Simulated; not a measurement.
# V_Ga in GaN (P6_3mc), charge 0, part 2 of 2

Aim: the structure, spin and electronic states of V_Ga in GaN (P6_3mc) with charge 0. The model is a cell of 72 host atoms with 1 Ga taken out.

Plane-wave PAW DFT, r2SCAN and PBEsol; relaxation and single points of a defect supercell.

So far: The starting structure; Relaxing the atoms, r2SCAN.

**2. Relaxing the atoms, r2SCAN (continued)**

Level of this step: plane-wave PAW DFT, r2SCAN; relaxation of all atoms of a defect supercell; PAW set soft_1.

Step by step:

```csv
step,energy less that of the first step (eV),largest force component (eV/Å)
1,0.0000,1.9651
2,-1.7420,0.8697
3,-2.2541,0.1618
4,-2.2553,0.1285
5,-2.2642,0.0331
6,-2.2645,0.0179
```

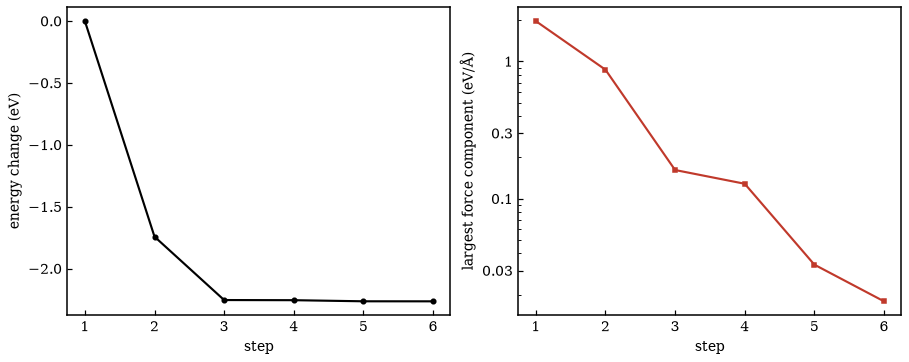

Energy and largest force along the relaxation.

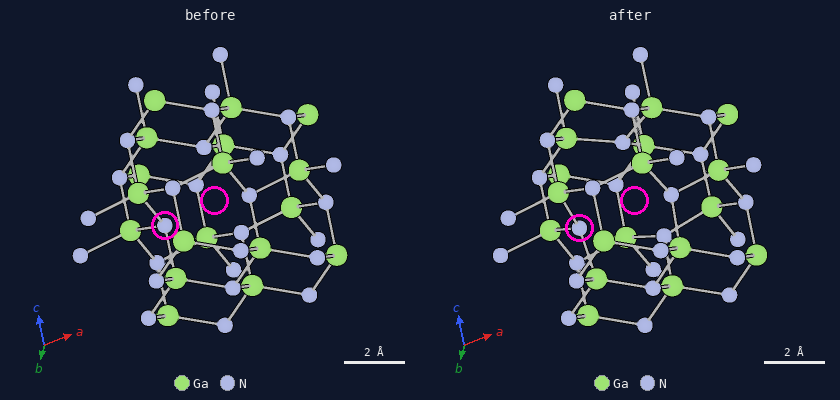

Before and after: the atoms that start within 5 Å of the centre. N11, which moves most, is ringed if it is among them. A ring with no atom in it marks the empty centre.

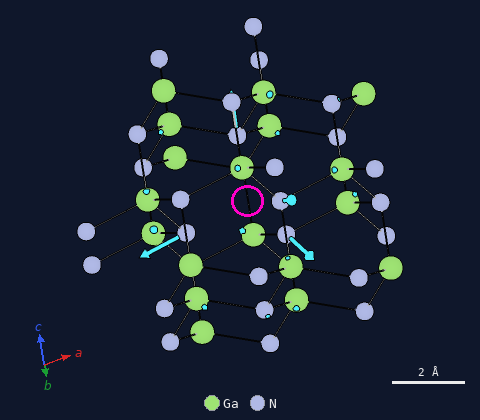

Displacements in the relaxation from the typed sites near the centre, exaggerated, the mean shift taken out; the longest in the cell stands for 0.21 Å. A ring marks the centre wherever it is empty.

The atoms that moved most (Å, from the sites as typed, ahead of the random displacement, the mean shift of all atoms taken out):

```csv
atom,dx,dy,dz,length
N11,-0.173,-0.094,-0.069,0.209
N42,-0.006,0.194,-0.069,0.206
N39,0.005,-0.004,0.185,0.185
N34,0.098,-0.057,-0.035,0.119
Ga10,-0.014,0.030,0.021,0.039
Ga41,-0.030,-0.004,0.020,0.037
Ga36,0.026,-0.015,-0.017,0.034
Ga9,0.017,0.005,-0.027,0.033
```

The largest force component ends at 0.0179 eV/Å, within the tolerance of 0.02 eV/Å. The energy fell by 2.26 eV, counted from the randomly displaced start.

The atoms nearest to the centre after the run:

```csv
atom,distance (Å)
N34,2.062
N39,2.139
N42,2.153
N11,2.154
Ga26,3.158
Ga57,3.158
Ga33,3.160
Ga13,3.176
Ga44,3.179
Ga36,3.181
Ga9,3.189
Ga40,3.191
Ga65,3.194
Ga2,3.195
Ga41,3.198
Ga10,3.199
```

**3. Levels and charges at this geometry**

Defect states can disperse in a cell of this size, so the energy is taken again at a 2×2×2 shifted mesh, on the relaxed structure. This run also reports how far each state near the gap is spread, and the spin density at the nuclei.

The sampling is now a 2×2×2 shifted mesh.

Contents of q0_M3.point/input.yaml:

```yaml
crystal:
  checkpoint: "../q0_M3.relax.run"
  host: checkpoint
basis:
  ecutwfc: 500
  xc_grid: 2
hamiltonian:
  xc: r2scan
  pseudopotentials: { kind: paw, paw: { folder: soft_1 } }
kpoints:
  mp_grid: { grid: [2, 2, 2], shift: [0.5, 0.5, 0.5] }
magnetization:
  spin_polarized: true
  initial_magnetization: 3
  spin_locking: { lock_magnetization: hard }
scf:
  occupations: { method: fermi_dirac, width: 0.01 }
  max_iter: 100
output:
  forces: true
  eigenvalues: true
  charged_corrections:
    epsilon: [5.83, 5.83, 6.02]
    static_epsilon: [10.1, 10.1, 11.19]
    defect_position: [0.444444, 0.555556, 0.499553]
  eigenstates: { localisation: true }
  populations: true
  efg: {}
checkpoint:
  read: "../q0_M3.relax.run"
  write: "../q0_M3.point.run"
  compress: false
  write_wavefunctions: false
  write_every: 100000
```

The run is started by

```sh
dft run input.yaml --threads 8 --pin off --max-ram 15073MiB --backend cpu --events-out ev --progress --plain --runs-dir out
```

Numbers of over 12 decimals in the logs are rounded to 6 here.

Output:

```text
[...]
crystal.checkpoint: the structure is that of <dir>, a `relax` run, at its step 6: its result, under r2scan at a charge of 0 e; 71 atoms read, 0 with a starting moment; crystal.structure_sha256 for this input is
[...]
Crystal: 71 atoms, lattice volume = 818.845 Å³
Basis set: ecut = 500 eV, 20899 PW (Γ), exchange–correlation on 144×144×160 points (8 copies of the dense FFT grid, shifted against one another)
Bands: 390, of which v1, the nominal top of the filled ones, is band 318 counted from 1 (317 counted from 0)
Symmetry: 1 space group operations
[...]
k-points: 4 of 8 (time reversal used)
[...]
Stability of the state it starts from, as read at its close in the collinear treatment: not read, because the mixer in use, unlike msr1, does not test its closes by its own steps (another_mixer); its run was given moments
Starting moments: Σ|m| = 3 μB on 71 of 71 sites; this step starts from the density that it was given
[...]
SCF iter  13: F=-146552.358623 eV  HF=-146552.358623 eV  |F-HF|=3.20e-9  |Δ(HF+E_count)|=   3.00e-8  Δρ=1.52e-6 (↑1.30e-6 ↓1.52e-6)  dr2=4.47e-8  dr2_τ=3.23e-10  dr2_m=8.64e-10  M=3.000 μB ∫|m|=3.506 μB  ethr=1.48e-11  ⟨swp⟩=3.5  Hψ=8025  notcnv=0
SCF 1 converged in 13 iterations: F = -146552.358623 eV  dr2 = 4.47e-8
[...]
this state was not tested for a lower state beside it, because the mixer in use, unlike msr1, does not test its closes by its own steps (another_mixer; see scf.mixing.algorithm and scf.lower_state_search)
SCF converged after 13 iterations
Magnetization: 3.0000 μB (319.0000 up, 316.0000 down)
Absolute magnetization: 3.5106 μB (∫|ρ↑−ρ↓|, with the PAW one-centre terms)
[...]
Per-site moments (μB) at R_I (Å): [(6.636464979689394e-5, 0.801131), (0.00119369, 0.790919), (-0.000727827, 0.796827), [... 68 left out ...]
Free energy (F): -146552.358623 eV
[...]
Internal energy: -146552.358623 eV  (E = F + TS)
E sigma→0 (E₀):  -146552.358623 eV
Fermi energy:    9.515571 (↑ 10.697401, ↓ 9.515571) eV
[...]
--- Forces (eV/Å), atoms counted from 1 ---
  atom   1  Ga    -0.03311465     0.00225949    -0.00452267
  atom   2  Ga     0.04425454     0.14258524    -0.02187060
  [... 8 atoms left out ...]
  atom  11  N      0.01173683    -0.03362020     0.03577985
  [... 1 atom left out ...]
  atom  13  Ga    -0.07877104    -0.02969438     0.01186730
  [... 12 atoms left out ...]
  atom  26  Ga    -0.01499940    -0.09256054     0.01778980
  [... 6 atoms left out ...]
  atom  33  Ga    -0.02922553     0.01959886    -0.08939902
  atom  34  N      0.09291680    -0.06051476    -0.02250685
  [... 1 atom left out ...]
  atom  36  Ga     0.06282578    -0.03480272     0.02492255
  [... 2 atoms left out ...]
  atom  39  N     -0.00212020     0.02603796     0.07587921
  [... 2 atoms left out ...]
  atom  42  N      0.03514783    -0.00057504     0.03442336
  [... 1 atom left out ...]
  atom  44  Ga    -0.01978729     0.07049569    -0.01427037
  [... 12 atoms left out ...]
  atom  57  Ga     0.08785280     0.04799005     0.02111416
  [... 14 atoms left out ...]
  max |Σ_I F_I| component: 8.37e-3 eV/Å
--- PAW observables at the nuclei: V_zz in 10²¹ V/m², potentials from the cell's mean, atoms counted from 1 ---
  [... 20 lines on atoms farther from the defect left out ...]
  atom  11  N  V_zz =    +5.783455   η = 0.0432   by run symmetry: allowed
            electrostatic potential = -517.231978 V   contact ρ = 1414.436320 e/Å³   contact ρ_s (e/Å³): all electrons +0.986979, valence +1.759545
  [... 2 lines on atoms farther from the defect left out ...]
  atom  13  Ga V_zz =    +2.650805   η = 0.3019   by run symmetry: allowed
[...]
atom  26  Ga V_zz =    -3.259849   η = 0.5599   by run symmetry: allowed
[...]
atom  33  Ga V_zz =    -2.485279   η = 0.1701   by run symmetry: allowed
[...]
atom  34  N  V_zz =    +2.998884   η = 0.0800   by run symmetry: allowed
[...]
atom  36  Ga V_zz =    +2.794794   η = 0.2702   by run symmetry: allowed
[...]
atom  39  N  V_zz =    +5.845732   η = 0.0052   by run symmetry: allowed
[...]
atom  42  N  V_zz =    +5.682451   η = 0.0447   by run symmetry: allowed
[...]
atom  44  Ga V_zz =    +2.543104   η = 0.2935   by run symmetry: allowed
[...]
atom  57  Ga V_zz =    -3.307396   η = 0.5744   by run symmetry: allowed
[...]
--- Band table (eV; the first three rows and the last of 8) ---
[...]
[... further k-points left out ...]
--- Löwdin populations: 71 sites ---
  site symbol       q [e]    m [muB]
     0     Ga     12.1485    -0.0006
     1     Ga     12.1461    -0.0244
  [... 8 atoms left out ...]
    10      N      5.6104     0.7616
  [... 1 atom left out ...]
    12     Ga     12.1447    -0.0244
  [... 12 atoms left out ...]
    25     Ga     12.1494    -0.0208
  [... 6 atoms left out ...]
    32     Ga     12.1471    -0.0185
    33      N      5.6892     0.5511
  [... 1 atom left out ...]
    35     Ga     12.1439    -0.0249
  [... 2 atoms left out ...]
    38      N      5.6106     0.7510
  [... 2 atoms left out ...]
    41      N      5.6135     0.7533
  [... 1 atom left out ...]
    43     Ga     12.1448    -0.0243
  [... 12 atoms left out ...]
    56     Ga     12.1495    -0.0208
  [... 14 atoms left out ...]
  spilling = 0.001792 (of n_electrons = 635.000000)
```

Wall time 4.4 min (8 threads of Arm Neoverse V2, shared host); peak memory 11 GiB; 34 min of CPU time.

Reading the cycles: dr2 is the Hartree energy of the density residual (eV), the measure of convergence; HF is the Harris–Foulkes estimate of the energy, which meets the free energy F at convergence.

Under r2SCAN at a 2×2×2 shifted mesh the largest force component on this structure is 0.14 eV/Å, so it isn't at rest in these settings.

From eigenstates.tsv, first k-point; energies on the run's zero. The participation number counts the atoms that a state is spread over, of 71; bands count from 0.

```csv
spin,band,energy (eV),occupation,participation,largest share on,share
down,310,8.494,1.00,42.3,N38,0.05
down,311,8.531,1.00,42.8,N34,0.05
down,312,8.564,1.00,44.0,N59,0.04
down,313,8.734,1.00,46.1,N7,0.03
down,314,8.795,1.00,46.6,N67,0.03
down,315,9.178,1.00,7.9,N34,0.28
down,316,9.853,0.00,7.2,N11,0.22
down,317,10.205,0.00,5.9,N39,0.34
down,318,10.312,0.00,6.1,N11,0.26
down,319,13.101,0.00,67.6,N24,0.02
down,320,13.847,0.00,59.5,N62,0.03
up,313,8.459,1.00,41.0,N50,0.05
up,314,8.495,1.00,42.9,N12,0.04
up,315,8.534,1.00,42.3,N28,0.04
up,316,8.589,1.00,30.4,N34,0.12
up,317,8.757,1.00,47.4,N59,0.03
up,318,8.816,1.00,41.5,N34,0.06
up,319,13.034,0.00,68.0,N24,0.02
up,320,13.806,0.00,59.6,N62,0.03
up,321,13.856,0.00,57.8,N35,0.04
up,322,14.138,0.00,61.9,Ga52,0.03
up,323,14.174,0.00,60.8,Ga22,0.03
```

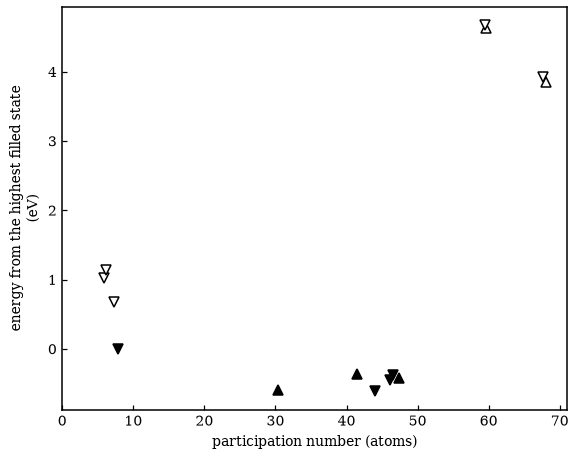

States next to the filling edge at the first k-point: energy against spread. Filled marks are occupied, open marks empty; triangles up and down are the spins.

Under r2SCAN at the first k-point of a 2×2×2 shifted mesh, the highest filled state is spin down, spread over 8 of 71 atoms, and the lowest empty one, 0.68 eV above it, is spin down, spread over 7 of 71 atoms.

Valence electrons by atom (Löwdin), nearest atoms first, with the excess over far atoms of the same element, which can also hold differences between inequivalent host sites (the log counts sites from 0):

```csv
atom,distance from the centre (Å),electrons,excess
N34,2.06,5.689,-0.127
N39,2.14,5.611,-0.206
N42,2.15,5.613,-0.203
N11,2.15,5.610,-0.206
Ga26,3.16,12.149,0.001
Ga57,3.16,12.149,0.001
Ga33,3.16,12.147,-0.001
Ga13,3.18,12.145,-0.004
```

The largest moments in the atoms' spheres: N11 0.54, N42 0.53, N39 0.53, N34 0.39, N27 0.07, N58 0.07 μB.

Contact couplings A = (2/3) μ0 ge μB gN μN ρs / (2S h), for each element's most abundant magnetic isotope:

```csv
atom,isotope,distance from the centre (Å),contact spin density (e/Å³),A (MHz)
Ga10,69Ga,3.20,-0.718,-38.2
Ga41,69Ga,3.20,-0.717,-38.1
Ga2,69Ga,3.19,-0.667,-35.5
Ga65,69Ga,3.19,-0.664,-35.3
Ga9,69Ga,3.19,-0.636,-33.8
Ga40,69Ga,3.19,-0.634,-33.7
Ga13,69Ga,3.18,-0.620,-33.0
Ga44,69Ga,3.18,-0.617,-32.8
Ga36,69Ga,3.18,-0.607,-32.3
Ga26,69Ga,3.16,-0.597,-31.7
```

**4. Single point on the relaxed structure, PBEsol**

PBEsol on the same structure is run to see how far the result rests on the functional, though not on the errors that semilocal functionals share.

Contents of q0_M3.pbesol/input.yaml:

```yaml
crystal:
  checkpoint: "../q0_M3.relax.run"
  host: checkpoint
basis:
  ecutwfc: 420
  xc_grid: 2
hamiltonian:
  xc: pbesol
  pseudopotentials: { kind: paw, paw: { folder: soft_1 }, xc_functional: pbe }
kpoints:
  mp_grid: { grid: [2, 2, 2], shift: [0.5, 0.5, 0.5] }
magnetization:
  spin_polarized: true
  initial_magnetization: 3
  spin_locking: { lock_magnetization: hard }
scf:
  occupations: { method: fermi_dirac, width: 0.01 }
  max_iter: 100
output:
  forces: true
  eigenvalues: true
  charged_corrections:
    epsilon: [5.83, 5.83, 6.02]
    static_epsilon: [10.1, 10.1, 11.19]
    defect_position: [0.444444, 0.555556, 0.499553]
checkpoint:
  write: "../q0_M3.pbesol.run"
  compress: false
  write_wavefunctions: false
  write_every: 100000
```

Output:

```text
[...]
Crystal: 71 atoms, lattice volume = 818.845 Å³
Basis set: ecut = 420 eV, 15995 PW (Γ), exchange–correlation on 128×128×144 points (8 copies of the dense FFT grid, shifted against one another)
Bands: 390, of which v1, the nominal top of the filled ones, is band 318 counted from 1 (317 counted from 0)
Symmetry: 1 space group operations
[...]
k-points: 4 of 8 (time reversal used)
[...]
Starting moments: Σ|m| = 3 μB on 4 of 71 sites
[...]
SCF iter   1: F=—  HF=-144691.903665 eV  |F-HF|=—  |Δ(HF+E_count)|=         —  Δρ=5.31e-2 (↑5.19e-2 ↓5.31e-2)  dr2=7.51e1  dr2_m=6.07e-1  M=3.000 μB ∫|m|=3.288 μB  β_m=0.30  ethr=3.10e-3  ⟨swp⟩=5.2  Hψ=9893  notcnv=0  defer=59
[...]
atom   2  Ga     0.01898929     0.32461002    -0.05896119
  [... 8 atoms left out ...]
  atom  11  N     -0.01078774    -0.04765614     0.01206287
  [... 1 atom left out ...]
  atom  13  Ga     0.08467421     0.06619352    -0.06668284
  [... 12 atoms left out ...]
  atom  26  Ga    -0.04150714    -0.09714902     0.05142773
  [... 6 atoms left out ...]
  atom  33  Ga    -0.03302808     0.02159452    -0.07654131
  atom  34  N      0.13300446    -0.08308355    -0.06302380
  [... 1 atom left out ...]
  atom  36  Ga    -0.10486953     0.06178454    -0.01899403
  [... 2 atoms left out ...]
  atom  39  N     -0.00197909     0.02467187     0.10328711
  [... 2 atoms left out ...]
  atom  42  N      0.03614182     0.02651852     0.01031958
  [... 1 atom left out ...]
  atom  44  Ga    -0.02115621    -0.11884380    -0.09020760
  [... 12 atoms left out ...]
  atom  57  Ga     0.07728103     0.07370895     0.05516609
  [... 14 atoms left out ...]
  max |Σ_I F_I| component: 4.19e-5 eV/Å
--- Band table (eV; the first three rows and the last of 8) ---
[...]
[... further k-points left out ...]
[key lines of the parts left out:]
SCF converged after 14 iterations
Magnetization: 3.0000 μB (319.0000 up, 316.0000 down)
Free energy (F): -144671.845948 eV
Fermi energy:    9.301201 (↑ 10.612799, ↓ 9.281077) eV
```

The job ended after 2.6 min (8 threads; peak memory 10 GiB).

Under PBEsol at a 2×2×2 shifted mesh the largest force component on this structure is 0.32 eV/Å, so it isn't at rest in these settings. Filled and empty levels lie 0.32 eV apart.

The largest moments in the atoms' spheres: N11 0.47, N42 0.46, N39 0.46, N34 0.38, N58 0.08, N27 0.08 μB.

From the caveats of place-levels on the r2SCAN run of this state at a 2×2×2 shifted mesh, each cut to its opening words:

- charge 0 (3 μB): flagged: stability check not made

**5. What came out**

```json
{
  "charge": "0",
  "total moment": "3.00 μB, locked in the input",
  "energy gained in the first finished relaxation of this state as set up": "2.26 eV, from the randomly displaced start",
  "largest displacement from the ideal sites (r2SCAN)": "0.21 Å",
  "atoms nearest to the centre (r2SCAN)": "N 2.06, N 2.14, N 2.15, N 2.15, Ga 3.16, Ga 3.16, Ga 3.16, Ga 3.18, Ga 3.18, Ga 3.18, Ga 3.19, Ga 3.19, Ga 3.19, Ga 3.19 Å",
  "highest filled state at the first k-point": "spin down, spread over 8 of 71 atoms",
  "lowest empty state at the first k-point": "0.68 eV above it, spin down, spread over 7 of 71 atoms",
  "largest moment in an atom's sphere": "0.47 μB on N11; 2 others come within a tenth of that",
  "largest contact hyperfine coupling": "-38 MHz (69Ga, Ga10)"
}
```

At charge 0 the cell relaxes by 2.26 eV from its start (a figure that depends in part on that start) in its first finished relaxation; after the last one (r2SCAN) atoms stand up to 0.21 Å from the ideal sites; at the first k-point the highest filled state is spread over 8 of 71 atoms and the lowest empty one lies 0.68 eV above it. place-levels (r2SCAN) holds charge 0 at 3 μB (lowest) and 1 μB (0.14 eV over the lowest), and puts (+1/0) at 0.00 eV and (0/−1) at 0.88 eV above the valence top, with a gap of 2.35 eV. The energy fell by 2.265 eV from the randomly displaced start; against the sites as typed, N11 ends farthest off, by 0.21 Å, once the mean shift is taken out. Under r2SCAN at a 2×2×2 shifted mesh the largest force component on this structure is 0.14 eV/Å, so it isn't at rest in these settings. Limits: r2SCAN makes the gap too small and tends to spread out bound carriers; force components of up to 0.14 eV/Å remain in a run at the final settings.

[Logs are printed without paths, hosts, clocks, repeated set-up lines and the standing remarks that a program may print on its own settings, such as how far it seeks lower states.]

[Hosts, paths, dates, database ids (printed as entryN), source tags and the programs' standing remarks are cut or masked in the printed files.]

[A defect's name tells the site on which it was built; relaxed atoms can leave that site.]

[For some hosts the program warned that the k-mesh of the response run may be too coarse for force constants and the static dielectric constant; such warnings are not shown here.]
